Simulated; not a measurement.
# Counting the atoms in a cell of Ta₃Sb

Ta₃Sb (space group Pm3̄n, No. 223), with a = 5.272 Å. Cell and atoms were relaxed with r²SCAN.

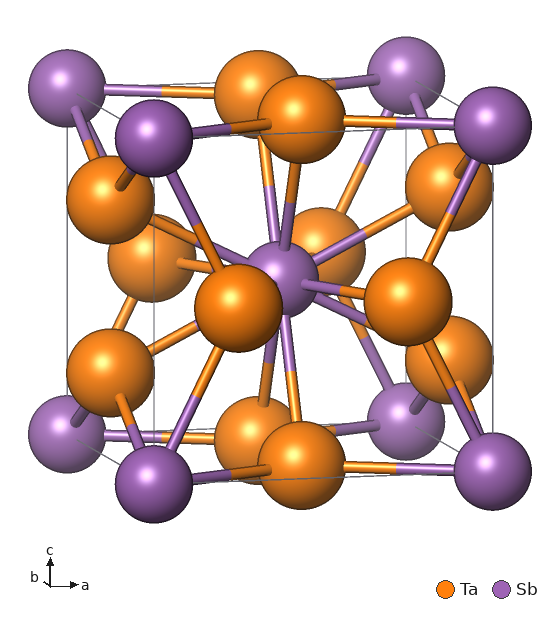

An atom on a face belongs half to this cell, one on an edge a quarter and one at a corner an eighth, since the neighbouring cells share it. That gives:

| element | place | drawn | share of each | atoms |
| --- | --- | --- | --- | --- |
| Ta | on a face | 12 | 1/2 | 6 |
| Sb | at a corner | 8 | 1/8 | 1 |
| Sb | inside | 1 | 1 | 1 |

So the cell holds 6 Ta and 2 Sb, which is two formula units of Ta₃Sb.

Its volume is 146.49 Å³ and the atoms in it weigh 1329.21 u, so the density is 1329.21 × 1.6605 / 146.49 = 15.07 g/cm³.

Run time: 2.3 min on 4 threads of Intel Xeon at 2.50GHz (Skylake/Cascade Lake), shared host (cell relaxation, r2SCAN, Ta3Sb, 8 atoms, k-mesh 8×8×8, cutoff 500 eV).
